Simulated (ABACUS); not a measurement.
**Band-structure run of MnO$_{2}$ (part 1 of 3)**

- system: MnO$_{2}$ (P6₃/mmc, 6 atoms in the cell)
- method: Kohn-Sham DFT of a periodic cell, LDA, GBRV ultrasoft 1.5 LDA, spin-polarised (ABACUS 3.10.1)

The structure derives from a Materials Project entry.

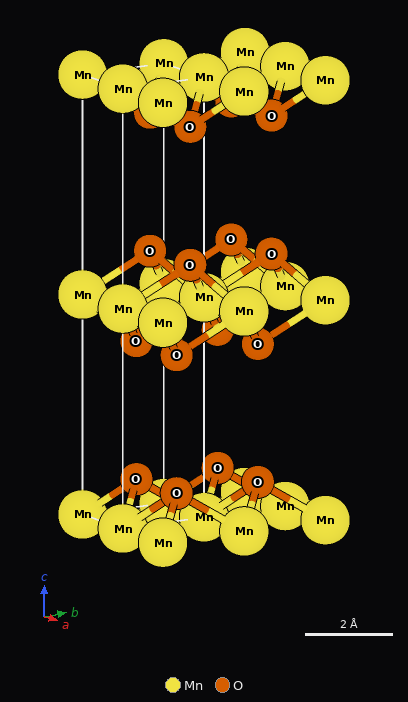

Fig. 1: The input geometry (ball-and-stick view of the cell of the calculation, repeated 2 × 2 × 1, seen slightly off an axis). An atom can appear more than once, as a periodic image. Near neighbours in the periodic cell (some may lie outside the picture): Mn has 6 O at 1.90 Å; O has 3 Mn at 1.90 Å.

Input file:
```
INPUT_PARAMETERS
suffix              MnO2
calculation         scf
basis_type          pw
pseudo_dir          ./
latname             hexagonal
symmetry            1
dft_functional      pz
ecutwfc             40
pseudo_rcut         10
nspin               2
nbands              43
ks_solver           dav
smearing_method     fd
smearing_sigma      0.00367493
scf_thr             1e-08
scf_nmax            100
mixing_type         broyden
mixing_beta         0.4
cal_force           1
cal_stress          1
ecutrho             320
out_chg             1
kpar                4
```

File STRU:
```
ATOMIC_SPECIES
Mn 54.9380 mn_lda_v1.5.uspp.F.UPF
O 15.9990 o_lda_v1.2.uspp.F.UPF

LATTICE_CONSTANT
5.3950838741

LATTICE_PARAMETERS
3.5803510606

ATOMIC_POSITIONS
Direct

Mn
0.0
2
0.0000000000 0.0000000000 0.5000000000 1 1 1 mag 4
0.0000000000 0.0000000000 0.0000000000 1 1 1 mag 4

O
0.0
4
0.6666666667 0.3333333333 0.4068564500 1 1 1 mag 0
0.6666666667 0.3333333333 0.0931435500 1 1 1 mag 0
0.3333333333 0.6666666667 0.5931435500 1 1 1 mag 0
0.3333333333 0.6666666667 0.9068564500 1 1 1 mag 0
```

File KPT:
```
K_POINTS
0
Gamma
9 9 2 0 0 0
```

Machine: 4 threads of AMD EPYC (Zen 5), 32 GiB of memory available, shared host.

Launched with:
```bash
OMP_NUM_THREADS=1 mpirun -np 4 abacus > log
```

Output:
```
ABACUS v3.10.1

               Atomic-orbital Based Ab-initio Computation at UStc

 ------------------------------------------------------------------------------------

 READING GENERAL INFORMATION
                           global_out_dir = OUT.MnO2/
                           global_in_card = INPUT
                               pseudo_dir = ./
                              orbital_dir =
                                    DSIZE = 4
                                    GSIZE = 1

 READING UNITCELL INFORMATION
                                    ntype = 2
                  lattice constant (Bohr) = 5.39508
              lattice constant (Angstrom) = 2.85495

 READING ATOM TYPE 1
                               atom label = Mn
                      L=0, number of zeta = 1
                      L=1, number of zeta = 1
                      L=2, number of zeta = 1
             number of atom for this type = 2
               magnetization of element 1 = 4

 READING ATOM TYPE 2
                               atom label = O
                      L=0, number of zeta = 1
                      L=1, number of zeta = 1
                      L=2, number of zeta = 1
             number of atom for this type = 4
               magnetization of element 2 = 0

                        TOTAL ATOM NUMBER = 6
DIRECT COORDINATES
    atom                   x                   y                   z     mag                  vx                  vy                  vz
taud_Mn1            0.0000000000        0.0000000000        0.5000000000  4.0000        0.0000000000        0.0000000000        0.0000000000
taud_Mn2            0.0000000000        0.0000000000        0.0000000000  4.0000        0.0000000000        0.0000000000        0.0000000000
taud_O1            0.6666666667        0.3333333333        0.4068564500  0.0000        0.0000000000        0.0000000000        0.0000000000
taud_O2            0.6666666667        0.3333333333        0.0931435500  0.0000        0.0000000000        0.0000000000        0.0000000000
taud_O3            0.3333333333        0.6666666667        0.5931435500  0.0000        0.0000000000        0.0000000000        0.0000000000
taud_O4            0.3333333333        0.6666666667        0.9068564500  0.0000        0.0000000000        0.0000000000        0.0000000000

                          Volume (Bohr^3) = 486.912
                             Volume (A^3) = 72.1529

 Lattice vectors: (Cartesian coordinate: in unit of a_0)
                   +1                  +0                  +0
                 -0.5           +0.866025                  +0
                   +0                  +0            +3.58035
 Reciprocal vectors: (Cartesian coordinate: in unit of 2 pi/a_0)
                   +1            +0.57735                  -0
                   -0             +1.1547                  -0
                   +0                  -0           +0.279302
 The esolver type has been set to : ksdft_pw

                PAO radial cut off (Bohr) = 10

 Read in pseudopotential file is mn_lda_v1.5.uspp.F.UPF
                     pseudopotential type = US
          exchange-correlation functional = PZ
                 nonlocal core correction = 1
                        valence electrons = 15
                                     lmax = 2
                           number of zeta = 5
                     number of projectors = 6
                           L of projector = 0
                           L of projector = 0
                           L of projector = 1
                           L of projector = 1
                           L of projector = 2
                           L of projector = 2
                PAO radial cut off (Bohr) = 10

 Read in pseudopotential file is o_lda_v1.2.uspp.F.UPF
                     pseudopotential type = US
          exchange-correlation functional = PZ
                 nonlocal core correction = 1
                        valence electrons = 6
                                     lmax = 2
                           number of zeta = 2
                     number of projectors = 5
                           L of projector = 0
                           L of projector = 0
                           L of projector = 1
                           L of projector = 1
                           L of projector = 2
     initial pseudo atomic orbital number = 42
 The readin total magnetization is 8

 SETUP THE ELECTRONS NUMBER
            electron number of element Mn = 15
      total electron number of element Mn = 30
             electron number of element O = 6
       total electron number of element O = 24
            AUTOSET number of electrons:  = 54
                           occupied bands = 27
                                   NBANDS = 43
                                   NLOCAL = 54

%%%%%%%%%%%%%%%%%%%%%%%%%%%%%%%%%%%%%%%%%%%%%%%%%%%%%%%%%%%%%%%%%%%%%%%%%%%%%%%%%%%%%%%%%%%%%%%%%%%%%%%%%%
 Warning: the number of valence electrons in pseudopotential > 7 for Mn: [Ar] 3d5 4s2
 Pseudopotentials with additional electrons can yield (more) accurate outcomes, but may be less efficient.
 If you're confident that your chosen pseudopotential is appropriate, you can safely ignore this warning.
%%%%%%%%%%%%%%%%%%%%%%%%%%%%%%%%%%%%%%%%%%%%%%%%%%%%%%%%%%%%%%%%%%%%%%%%%%%%%%%%%%%%%%%%%%%%%%%%%%%%%%%%%%

 SETUP THE PLANE WAVE BASIS
 energy cutoff for charge/potential (unit:Ry) = 160
            fft grid for charge/potential = [ 24, 24, 80 ]
                        fft grid division = [ 1, 1, 1 ]
        big fft grid for charge/potential = [ 32, 32, 120 ]
                                     nbxx = 122880
                                     nrxx = 46080

 SETUP PLANE WAVES FOR CHARGE/POTENTIAL
                    number of plane waves = 16565
                         number of sticks = 313

 PARALLEL PW FOR CHARGE/POTENTIAL
     PROC   COLUMNS(POT)             PW
        1            313          16565
 --------------- sum -------------------
        1            313          16565
                            number of |g| = 925
                                  max |g| = 117.606
                                  min |g| = 0

 energy cutoff for dense charge/potential (unit:Ry) = 320
      fft grid for dense charge/potential = [ 32, 32, 120 ]
                                     nrxx = 122880

 SETUP PLANE WAVES FOR dense CHARGE/POTENTIAL
                    number of plane waves = 47137
                         number of sticks = 649

 PARALLEL PW FOR dense CHARGE/POTENTIAL
     PROC   COLUMNS(POT)             PW
        1            649          47137
 --------------- sum -------------------
        1            649          47137
                            number of |g| = 2323
                                  max |g| = 235.882
                                  min |g| = 0

----------- Double Check Mixing Parameters Begin ------------
mixing_type: broyden
mixing_beta: 0.4
mixing_gg0: 1
mixing_gg0_min: 0.1
mixing_beta_mag: 1.6
mixing_gg0_mag: 0
mixing_ndim: 8
----------- Double Check Mixing Parameters End ------------

 LATTICE VECTORS: (CARTESIAN COORDINATE: IN UNIT OF A0)
                   +1                  +0                  +0
                 -0.5           +0.866025                  +0
                   +0                  +0            +3.58035
                       right hand lattice = 1
                                   NORM_A = 1
                                   NORM_B = 1
                                   NORM_C = 3.58035
                           ALPHA (DEGREE) = 90
                           BETA  (DEGREE) = 90
                           GAMMA (DEGREE) = 120

 The lattice vectors have been changed (STRU_SIMPLE.cif)

(for optimal symmetric configuration:)
                             BRAVAIS TYPE = 4
                     BRAVAIS LATTICE NAME = 04. Hexagonal cell
                                    ibrav = 4
                                    IBRAV = 4
                                  BRAVAIS = HEXAGONAL CELL
                       LATTICE CONSTANT A = 1
                                C/A RATIO = 3.58035
Original cell was already a primitive cell.
                        ROTATION MATRICES = 24
              PURE POINT GROUP OPERATIONS = 12
                   SPACE GROUP OPERATIONS = 24
                                       C2 = 3
                                       C3 = 2
                                       C4 = 0
                                       C6 = 0
                                       S1 = 3
                                       S3 = 0
                                       S4 = 0
                                       S6 = 2
                              POINT GROUP = D_3d
                                       C2 = 7
                                       C3 = 2
                                       C4 = 0
                                       C6 = 2
                                       S1 = 7
                                       S3 = 2
                                       S4 = 0
                                       S6 = 2
               POINT GROUP IN SPACE GROUP = D_6h

 SETUP K-POINTS
                                    nspin = 2
                   Input type of k points = Monkhorst-Pack(Gamma)
                                   nkstot = 162
                       right hand lattice = 1
(for reciprocal lattice: )
                             BRAVAIS TYPE = 4
                     BRAVAIS LATTICE NAME = 04. Hexagonal cell
                                    ibrav = 4
                       right hand lattice = 1
(for k-lattice: )
                             BRAVAIS TYPE = 4
                     BRAVAIS LATTICE NAME = 04. Hexagonal cell
                                    ibrav = 4
                       right hand lattice = 1
                        ROTATION MATRICES = 24
                               nkstot_ibz = 24
K-POINTS REDUCTION ACCORDING TO SYMMETRY
     IBZ    DIRECT_X    DIRECT_Y    DIRECT_Z  WEIGHT  ibz2bz
       1  0.00000000  0.00000000  0.00000000  0.0062       0
       2 -0.11111111  0.11111111  0.00000000  0.0370       1
       3 -0.22222222  0.22222222  0.00000000  0.0370       2
       4 -0.33333333  0.33333333  0.00000000  0.0370       3
       5 -0.44444444  0.44444444  0.00000000  0.0370       4
       6 -0.11111111  0.22222222  0.00000000  0.0370      10
       7 -0.22222222  0.33333333  0.00000000  0.0741      11
       8 -0.33333333  0.44444444  0.00000000  0.0741      12
       9  0.44444444  0.44444444  0.00000000  0.0370      13
      10 -0.22222222  0.44444444  0.00000000  0.0370      20
      11  0.44444444  0.33333333  0.00000000  0.0741      21
      12  0.33333333  0.33333333  0.00000000  0.0123      30
      13  0.00000000  0.00000000  0.50000000  0.0062      81
      14 -0.11111111  0.11111111  0.50000000  0.0370      82
      15 -0.22222222  0.22222222  0.50000000  0.0370      83
      16 -0.33333333  0.33333333  0.50000000  0.0370      84
      17 -0.44444444  0.44444444  0.50000000  0.0370      85
      18 -0.11111111  0.22222222  0.50000000  0.0370      91
      19 -0.22222222  0.33333333  0.50000000  0.0741      92
      20 -0.33333333  0.44444444  0.50000000  0.0741      93
      21  0.44444444  0.44444444  0.50000000  0.0370      94
      22 -0.22222222  0.44444444  0.50000000  0.0370     101
      23  0.44444444  0.33333333  0.50000000  0.0741     102
      24  0.33333333  0.33333333  0.50000000  0.0123     111

                               nkstot now = 24
[... K-POINTS DIRECT COORDINATES: 24 rows ...]

           k-point number in this process = 6
       minimum distributed K point number = 6
[... stars of the k points ...]
                             nks(nspin=2) = 12
                          nkstot(nspin=2) = 48

[... K-POINTS CARTESIAN COORDINATES: 12 rows ...]

[... K-POINTS DIRECT COORDINATES: 12 rows ...]

 SETUP PLANE WAVES FOR WAVE FUNCTIONS
     energy cutoff for wavefunc (unit:Ry) = 40
              fft grid for wave functions = [ 24, 24, 80 ]
                    number of plane waves = 2713
                         number of sticks = 91

 PARALLEL PW FOR WAVE FUNCTIONS
     PROC   COLUMNS(POT)             PW
        1             91           2713
 --------------- sum -------------------
        1             91           2713

 SETUP NONLOCAL PSEUDOPOTENTIALS IN PLANE WAVE BASIS
 Mn non-local projectors:
 projector 1 L=0
 projector 2 L=0
 projector 3 L=1
 projector 4 L=1
 projector 5 L=2
 projector 6 L=2
 O non-local projectors:
 projector 1 L=0
 projector 2 L=0
 projector 3 L=1
 projector 4 L=1
 projector 5 L=2
      TOTAL NUMBER OF NONLOCAL PROJECTORS = 88

 Init Non-Local PseudoPotential table :
 Init Non-Local-Pseudopotential done.

                                     npwx = 2139

 Make real space PAO into reciprocal space.
       max mesh points in Pseudopotential = 681
     dq(describe PAO in reciprocal space) = 0.01
                                    max q = 763
```
